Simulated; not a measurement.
## Electronic structure of GaP in real space

```cif
data_structure
_symmetry_space_group_name_H-M 'P 1'
_symmetry_Int_Tables_number 1
_cell_length_a 3.9197
_cell_length_b 3.9197
_cell_length_c 6.0414
_cell_angle_alpha 90.000
_cell_angle_beta 90.000
_cell_angle_gamma 120.000
_cell_volume 80.38
loop_
_atom_site_label
_atom_site_type_symbol
_atom_site_fract_x
_atom_site_fract_y
_atom_site_fract_z
_atom_site_occupancy
Ga1 Ga 0.66667 0.33333 0.50006 1
Ga2 Ga 0.33333 0.66667 0.00006 1
P1 P 0.66667 0.33333 0.88510 1
P2 P 0.33333 0.66667 0.38510 1
```

Space group P6₃mc; a structure from a database of computed crystals, not necessarily the ambient phase; changed on purpose from its base cell (shift of P3 along [0 0 1], its symmetry partners moved alike: +0.070 A in the relaxed cell; c/a of the conventional cell at fixed volume 1.5413).

Theory: DFT PBEsol, scalar-relativistic, plane waves, PAW.

In a PAW calculation such maps are meaningful between the atoms, not at the nuclei.

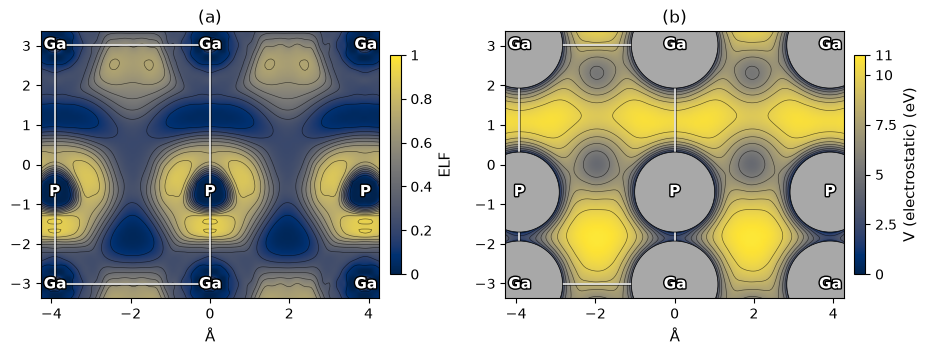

Figure 1. (a) electron localisation function; (b) electrostatic potential energy of an electron on the (010) plane of the conventional cell. Grey discs cover the atomic cores in the potential map.

**What do the fields say about this system?**

- Atoms in the plane: Ga and P.
- Ga–P (2.33 Å): the ELF peaks at about 0.90 in the valence shell of P, 0.7 Å from its nucleus, and is about 0.75 at the midpoint.
- Outside the cores the potential energy rises away from the atoms and is highest about 2.2 Å from the nearest atoms; its zero is arbitrary.

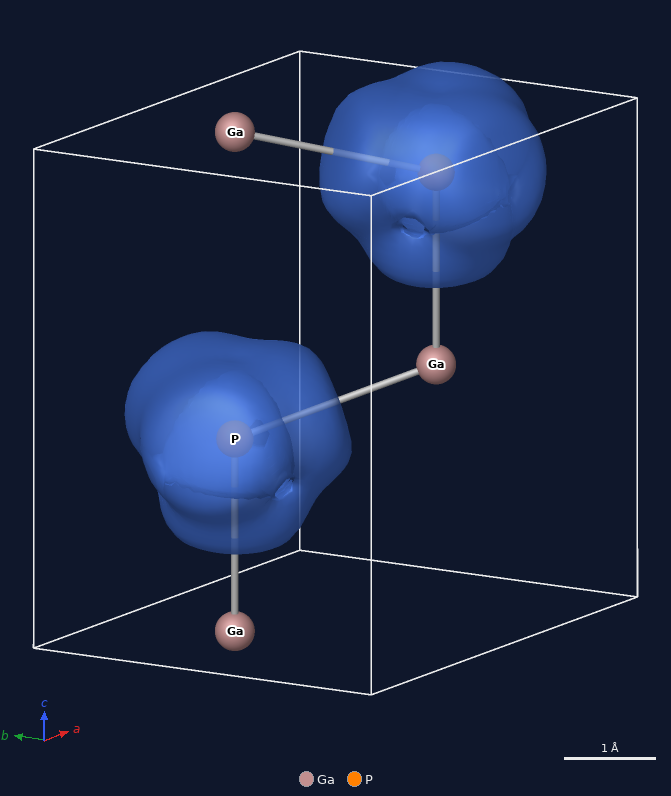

Figure 2. Isosurface of the ELF at 0.7 (blue), seen at an oblique angle. Core shells and regions of very low density are left out. Sticks mark near contacts.

**Describe the localisation domains.**

The ELF exceeds this value in two regions on P in which the atom's valence shell and bonds are merged, counted in one cell of 4 atoms. Any copies at cell faces, edges or corners count once. Profiles from the grid: Ga–P (2.37 Å): the ELF peaks at about 0.90 in the valence shell of P, 0.9 Å from its nucleus, and is about 0.75 at the midpoint.

**Metal or insulator at this level of theory?**

It is gapped, with a Kohn–Sham gap of 0.36 eV on the k-point mesh, an upper bound to the gap of this method.

Cost: the PBEsol single point behind this (4 atoms in its input) took 4.2 s of wall time on one thread of Intel Xeon 6975P-C (Granite Rapids), with a peak memory of 0.39 GiB. Command: `dft run input.yaml --threads 1 --pin off --max-ram 2048MiB --backend cpu --events-out ev --progress --plain --runs-dir out`. The host was shared with other jobs. The program was a development build.
